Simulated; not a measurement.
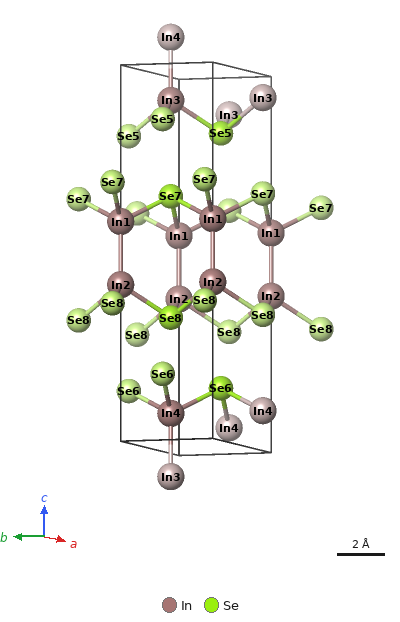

Figure 1. The input geometry (ball-and-stick view of the cell of the calculation, seen at an oblique angle; neighbours outside the cell are drawn fainter; atoms are numbered from 1 in the order of the input). Near neighbours in the crystal (not all of them lie inside the picture): In has 1 In at 2.79 Å and 3 Se at 2.66 Å; Se has 3 In at 2.66 Å.

InSe: geometry relaxation (part 1 of 2)

System: InSe (P-6m2, 8 atoms in the cell).
Method: DFT, PBE, dispersion d3bj, plane waves, PAW, no spin polarisation.

The structure derives from a Materials Project entry. Figures and captions count atoms from 1; the log counts them from 0 in places.

### Input
```yaml
crystal:
  lattice:
    - [4.0365218297, 0.0, 0.0]
    - [-2.0182609149, 3.4957304474, 0.0]
    - [0.0, 0.0, 16.6213890058]
  atoms:
    - { symbol: In, position: [0.0, 0.0, 0.5839672787] }
    - { symbol: In, position: [0.0, 0.0, 0.4160327213] }
    - { symbol: In, position: [0.3333333333, 0.6666666667, 0.9160455274] }
    - { symbol: In, position: [0.3333333333, 0.6666666667, 0.0839544726] }
    - { symbol: Se, position: [0.6666666667, 0.3333333333, 0.8387502528] }
    - { symbol: Se, position: [0.6666666667, 0.3333333333, 0.1612497472] }
    - { symbol: Se, position: [0.3333333333, 0.6666666667, 0.6611903181] }
    - { symbol: Se, position: [0.3333333333, 0.6666666667, 0.3388096819] }
basis:
  ecutwfc: 420
kpoints:
  mp_grid: { grid: [6, 6, 1] }
hamiltonian:
  xc: pbe
  dispersion: d3bj
scf:
  occupations: { method: fixed }
output:
  forces: true
  stress: true
  eigenvalues: true
  write_density: true
  write_potential: true
  elf: true
  volumetric_format: npy
relax:
  adjacent_minimum: "off"
  f_tol: 0.001
  max_steps: 60
  cell: { stress_tol: 0.01 }
```

Machine: 2 threads of Intel Xeon @ 2.50GHz (Skylake/Cascade Lake), 64 GiB of memory available, shared host.

Launch command:
```bash
dft run input.yaml --threads 2 --pin off --max-ram 5120MiB --backend cpu --events-out ev --progress --plain --runs-dir out
```

### What the program printed
```
Engine: dft, x86_64-unknown-linux-gnu
Pseudopotentials: kind: paw
Pseudopotential: In, paw, valence charge 13, recommended cutoff 420 eV (normal), In.paw
Pseudopotential: Se, paw, valence charge 16, recommended cutoff 420 eV (normal), Se.paw
Functional definition: PBE
  parameter kappa = 0.804
  parameter beta = 0.06672455060314922
  exchange = pbe_x(kappa = kappa, mu = beta*pi^2/3)
  correlation = pbe_c(beta = beta)
Crystal: 8 atoms, lattice volume = 234.538 Å³
Basis set: ecut = 420 eV, 4591 PW (Γ), exchange–correlation on 54×54×240 points (8 copies of the dense FFT grid, shifted against one another)
Bands: 70, of which v1, the nominal top of the filled ones, is band 58 counted from 1 (57 counted from 0)
Symmetry: 12 space group operations
Space group: P-6m2 (ITA 187), of the structure as read, at distance tolerance 6.2e-5 Å
k-points: 7 of 36 (time reversal used)
Non-local potential: In, projectors of the file, l = 0: 2, l = 1: 2, l = 2: 2, l = 3: 2
Non-local potential: Se, projectors of the file, l = 0: 2, l = 1: 2, l = 2: 3, l = 3: 1
PAW form: soft (Blöchl's): semilocal exchange-correlation on the pseudo side does not see the compensation charge
PAW one-centre angular grid: In, 590 points (default); XC on 64 Gauss nodes
PAW one-centre angular grid: Se, 590 points (default); XC on 64 Gauss nodes
Initial density: superposition of atomic densities (neutral atoms: chi_scale 0, normalization atom), corrected by the library's trained network
Initial wavefunctions: pseudopotential atomic-orbital guess
Functional: x = pbe(κ = 0.804, μ = 0.2195149727645171), c = pbe(β = 0.06672455060314922)
SCF iter   1: F=—  HF=-44274.148132 eV  |F-HF|=—  |Δ(HF+E_count)|=         —  Δρ=1.54e-3  dr2=1.44e-2  ethr=1.77e-3  ⟨swp⟩=5.0  Hψ=1566  notcnv=0  defer=67
preconditioner: auto → Resta (q_TF=auto, 2.426 Å⁻¹)  ε∞=3.3  [insulator: Δε(μ)=0.293 eV  Ē_g=13.915 eV  n_scr=66 (ndim 8)  ℏωp=21.1 eV  f_vac=0.082  ε∞_Penn≈3.3]
SCF iter   2: F=—  HF=-44274.141945 eV  |F-HF|=—  |Δ(HF+E_count)|=   6.19e-3  Δρ=6.64e-4  dr2=8.91e-4  ethr=1.24e-5  ⟨swp⟩=2.6  Hψ=852  notcnv=0  defer=70
SCF iter   3: F=—  HF=-44274.142131 eV  |F-HF|=—  |Δ(HF+E_count)|=   1.86e-4  Δρ=3.33e-4  dr2=2.56e-4  ethr=7.68e-7  ⟨swp⟩=2.0  Hψ=685  notcnv=0  defer=70
SCF iter   4: F=—  HF=-44274.142334 eV  |F-HF|=—  |Δ(HF+E_count)|=   2.03e-4  Δρ=7.04e-5  dr2=1.28e-5  ethr=2.21e-7  ⟨swp⟩=2.0  Hψ=571  notcnv=0  defer=67
SCF iter   5: F=—  HF=-44274.142417 eV  |F-HF|=—  |Δ(HF+E_count)|=   8.33e-5  Δρ=2.05e-5  dr2=1.69e-6  ethr=1.10e-8  ⟨swp⟩=2.0  Hψ=844  notcnv=0  defer=52
SCF iter   6: F=—  HF=-44274.142418 eV  |F-HF|=—  |Δ(HF+E_count)|=   7.76e-7  Δρ=8.49e-6  dr2=2.15e-7  ethr=1.46e-9  ⟨swp⟩=2.0  Hψ=844  notcnv=0  defer=52
SCF iter   7: F=-44274.142418 eV  HF=-44274.142418 eV  |F-HF|=9.46e-9  |Δ(HF+E_count)|=   3.30e-7  Δρ=1.99e-6  dr2=1.60e-8  ethr=8.62e-11  ⟨swp⟩=15.1  Hψ=3666  notcnv=0
SCF 1 converged in 7 iterations: F = -44274.142418 eV  dr2 = 1.60e-8
  greatest PAW one-centre occupation: 1.000 electrons in one spin orbital (limit 2), on the Se atom at site 7 (counted from 0), in its partial waves of l = 2
relax step   1: F+E_penalty+E_count = -44274.14241816 eV  Δ(F+E_penalty+E_count) = +0.000e0 eV  max|allowed force component| = 2.380e-3 eV/Å  Δτ_max = 0.0000 Å  P = -0.010 GPa  Ω = 234.538 Å³  (7 SCF iters, dr2 threshold 1.00e-7 eV, accepted)
Crystal: 8 atoms, lattice volume = 234.336 Å³
Initial density: handed on by an earlier stage of this run
Initial wavefunctions: those handed on with the density
iter 1 solved again at ethr=6.68e-8 eV; its pass at ethr=3.10e-3 eV (dr2=7.75e-5 eV) is discarded
SCF iter   1: F=—  HF=-44274.142399 eV  |F-HF|=—  |Δ(HF+E_count)|=         —  Δρ=1.06e-4  dr2=7.86e-5  ethr=6.68e-8  ⟨swp⟩=2.4  Hψ=1632  notcnv=0  defer=52
preconditioner: auto → Resta (q_TF=auto, 2.427 Å⁻¹)  ε∞=3.3  [insulator: Δε(μ)=0.298 eV  Ē_g=13.908 eV  n_scr=66 (ndim 8)  ℏωp=21.1 eV  f_vac=0.079  ε∞_Penn≈3.3]
SCF iter   2: F=—  HF=-44274.142421 eV  |F-HF|=—  |Δ(HF+E_count)|=   2.22e-5  Δρ=3.91e-5  dr2=3.08e-6  ethr=6.68e-8  ⟨swp⟩=2.0  Hψ=515  notcnv=0  defer=52
SCF iter   3: F=—  HF=-44274.142451 eV  |F-HF|=—  |Δ(HF+E_count)|=   2.97e-5  Δρ=1.78e-5  dr2=6.66e-7  ethr=2.66e-9  ⟨swp⟩=3.0  Hψ=844  notcnv=0  defer=52
SCF iter   4: F=—  HF=-44274.142451 eV  |F-HF|=—  |Δ(HF+E_count)|=   6.57e-8  Δρ=4.74e-6  dr2=6.96e-8  ethr=5.75e-10  ⟨swp⟩=2.6  Hψ=795  notcnv=0  defer=52
SCF iter   5: F=—  HF=-44274.142451 eV  |F-HF|=—  |Δ(HF+E_count)|=   3.11e-8  Δρ=1.55e-6  dr2=7.88e-9  ethr=6.00e-11  ⟨swp⟩=2.0  Hψ=841  notcnv=0  defer=52
SCF iter   6: F=—  HF=-44274.142451 eV  |F-HF|=—  |Δ(HF+E_count)|=   6.61e-9  Δρ=4.71e-7  dr2=8.90e-10  ethr=6.79e-12  ⟨swp⟩=2.0  Hψ=844  notcnv=0  defer=52
SCF iter   7: F=-44274.142451 eV  HF=-44274.142451 eV  |F-HF|=1.02e-10  |Δ(HF+E_count)|=   1.69e-9  Δρ=1.86e-7  dr2=1.10e-10  ethr=1.00e-12  ⟨swp⟩=10.9  Hψ=2904  notcnv=0
SCF 2 converged in 7 iterations: F = -44274.142451 eV  dr2 = 1.10e-10
relax step   2: F+E_penalty+E_count = -44274.14245123 eV  Δ(F+E_penalty+E_count) = -3.308e-5 eV  max|allowed force component| = 5.676e-3 eV/Å  Δτ_max = 0.0014 Å  P = +0.006 GPa  Ω = 234.336 Å³  energy of the carried Pulay correction = +3.739e-5 eV  (7 SCF iters, dr2 threshold 3.54e-10 eV, rejected (line search))
Crystal: 8 atoms, lattice volume = 234.436 Å³
iter 1 solved again at ethr=2.20e-8 eV; its pass at ethr=3.10e-3 eV (dr2=2.55e-5 eV) is discarded
SCF iter   1: F=—  HF=-44274.142375 eV  |F-HF|=—  |Δ(HF+E_count)|=         —  Δρ=6.56e-5  dr2=2.59e-5  ethr=2.20e-8  ⟨swp⟩=2.4  Hψ=1635  notcnv=0  defer=52
preconditioner: auto → Resta (q_TF=auto, 2.426 Å⁻¹)  ε∞=3.3  [insulator: Δε(μ)=0.298 eV  Ē_g=13.907 eV  n_scr=66 (ndim 8)  ℏωp=21.1 eV  f_vac=0.079  ε∞_Penn≈3.3]
SCF iter   2: F=—  HF=-44274.142411 eV  |F-HF|=—  |Δ(HF+E_count)|=   3.57e-5  Δρ=2.41e-5  dr2=1.17e-6  ethr=2.20e-8  ⟨swp⟩=2.0  Hψ=515  notcnv=0  defer=52
SCF iter   3: F=—  HF=-44274.142441 eV  |F-HF|=—  |Δ(HF+E_count)|=   3.03e-5  Δρ=1.07e-5  dr2=2.42e-7  ethr=1.01e-9  ⟨swp⟩=3.0  Hψ=844  notcnv=0  defer=52
SCF iter   4: F=—  HF=-44274.142441 eV  |F-HF|=—  |Δ(HF+E_count)|=   1.37e-8  Δρ=2.78e-6  dr2=2.45e-8  ethr=2.09e-10  ⟨swp⟩=2.3  Hψ=814  notcnv=0  defer=52
SCF iter   5: F=—  HF=-44274.142441 eV  |F-HF|=—  |Δ(HF+E_count)|=   8.38e-9  Δρ=9.24e-7  dr2=2.72e-9  ethr=2.12e-11  ⟨swp⟩=2.0  Hψ=841  notcnv=0  defer=52
SCF iter   6: F=—  HF=-44274.142441 eV  |F-HF|=—  |Δ(HF+E_count)|=   1.56e-9  Δρ=2.83e-7  dr2=3.14e-10  ethr=2.35e-12  ⟨swp⟩=2.0  Hψ=844  notcnv=0  defer=52
SCF iter   7: F=—  HF=-44274.142441 eV  |F-HF|=—  |Δ(HF+E_count)|=  5.02e-10  Δρ=1.12e-7  dr2=3.98e-11  ethr=1.00e-12  ⟨swp⟩=2.0  Hψ=539  notcnv=0  defer=52
SCF iter   8: F=—  HF=-44274.142441 eV  |F-HF|=—  |Δ(HF+E_count)|=  4.37e-11  Δρ=3.39e-8  dr2=8.93e-12  ethr=1.00e-12  ⟨swp⟩=1.1  Hψ=439  notcnv=0  defer=52
SCF iter   9: F=-44274.142441 eV  HF=-44274.142441 eV  |F-HF|=7.28e-12  |Δ(HF+E_count)|=  7.28e-12  Δρ=1.46e-8  dr2=1.41e-12  ethr=1.00e-12  ⟨swp⟩=9.4  Hψ=2466  notcnv=0
SCF 3 converged in 9 iterations: F = -44274.142441 eV  dr2 = 1.41e-12
relax step   3: F+E_penalty+E_count = -44274.14244107 eV  Δ(F+E_penalty+E_count) = -2.291e-5 eV  max|allowed force component| = 4.690e-4 eV/Å  Δτ_max = 0.0005 Å  P = +0.002 GPa  Ω = 234.436 Å³  energy of the carried Pulay correction = +1.887e-5 eV  (9 SCF iters, accepted)
Initial wavefunctions: pseudopotential atomic-orbital guess (no wavefunctions were taken with the density)
iter 1 solved again at ethr=1.85e-8 eV; its pass at ethr=3.10e-3 eV (dr2=2.15e-5 eV) is discarded
SCF iter   1: F=—  HF=-44274.142341 eV  |F-HF|=—  |Δ(HF+E_count)|=         —  Δρ=1.18e-6  dr2=7.18e-10  ethr=1.85e-8  ⟨swp⟩=3.0  Hψ=2965  notcnv=0  defer=70
eigensolver tolerance schedule: the retry pair's looser diagonalisation over-reported the residual by 29946.87 of it (diagonalisation noise at 0.22 of the residual, at the tolerance the schedule requests for it); recorded, not acted on — ethr = c·dr2/N_el stays at c = 1.0e-1
preconditioner: auto → Resta (q_TF=auto, 2.426 Å⁻¹)  ε∞=3.3  [insulator: Δε(μ)=0.297 eV  Ē_g=13.913 eV  n_scr=66 (ndim 8)  ℏωp=21.1 eV  f_vac=0.079  ε∞_Penn≈3.3]
SCF iter   2: F=—  HF=-44274.142411 eV  |F-HF|=—  |Δ(HF+E_count)|=   7.00e-5  Δρ=5.27e-7  dr2=1.92e-10  ethr=1.00e-12  ⟨swp⟩=3.0  Hψ=1127  notcnv=0  defer=67
SCF iter   3: F=—  HF=-44274.142411 eV  |F-HF|=—  |Δ(HF+E_count)|=  2.18e-10  Δρ=2.64e-7  dr2=3.89e-11  ethr=1.00e-12  ⟨swp⟩=1.0  Hψ=438  notcnv=0  defer=67
SCF iter   4: F=—  HF=-44274.142411 eV  |F-HF|=—  |Δ(HF+E_count)|=  5.82e-11  Δρ=8.40e-8  dr2=1.53e-11  ethr=1.00e-12  ⟨swp⟩=1.0  Hψ=438  notcnv=0  defer=67
SCF iter   5: F=-44274.142411 eV  HF=-44274.142411 eV  |F-HF|=7.28e-12  |Δ(HF+E_count)|=  7.28e-12  Δρ=1.32e-8  dr2=1.56e-13  ethr=1.00e-12  ⟨swp⟩=11.0  Hψ=2761  notcnv=0
SCF 4 converged in 5 iterations: F = -44274.142411 eV  dr2 = 1.56e-13
  greatest PAW one-centre occupation: 1.000 electrons in one spin orbital (limit 2), on the Se atom at site 6 (counted from 0), in its partial waves of l = 2
relax step   4: F+E_penalty+E_count = -44274.14241133 eV  Δ(F+E_penalty+E_count) = +2.973e-5 eV  max|allowed force component| = 4.728e-4 eV/Å  Δτ_max = 0.0000 Å  P = +0.002 GPa  Ω = 234.436 Å³  stress off target by 2.32e-3 GPa  SCF on the basis re-selected at this cell (its energy is not comparable with the rows above)  (5 SCF iters)
```

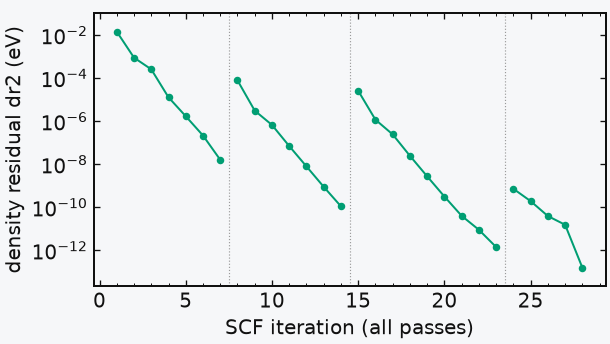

Figure 2. Convergence of the self-consistent field: density residual dr2 against the SCF iteration. The dotted lines part the SCF passes of the relaxation: geometry steps, rejected trials and re-solves on a re-selected basis. The passes take 7, 7, 9 and 5 iterations.

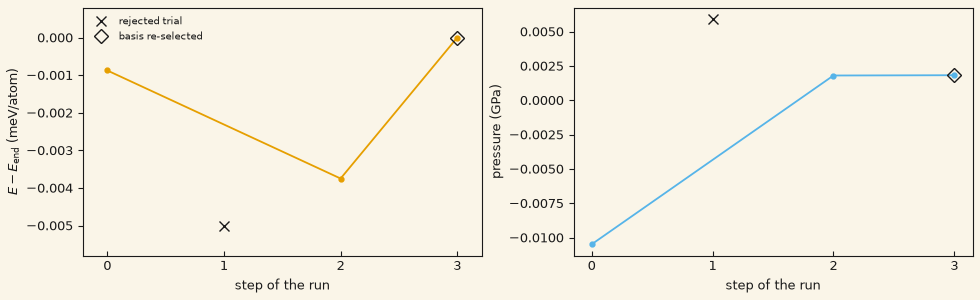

Figure 3. Progress of the relaxation, step by step (the first geometry is step 0 here and step 1 in the log). The atoms keep their places (all moves are under 0.005 Å). The cell stays as it was. The space group stays P-6m2 (No. 187). The energy falls by next to nothing (0.0 meV per atom) in 2 geometry steps. The largest force component goes from 0.0024 to 0.00047 eV/Å. The pressure goes from −0.01 to 0.00 GPa. The line search rejected the trial step at point 1 (counted from 0) and went back. A last SCF at the same geometry on a re-selected plane-wave basis shifts the energy by +0.0 meV per atom.

Timing: the PBE+D3(BJ) cell relaxation behind this (8 atoms in its input) took 21 s of wall time on 2 threads of Intel Xeon Platinum 8259CL (Skylake/Cascade Lake). The machine was shared, so the time is rough. The program was a development build.
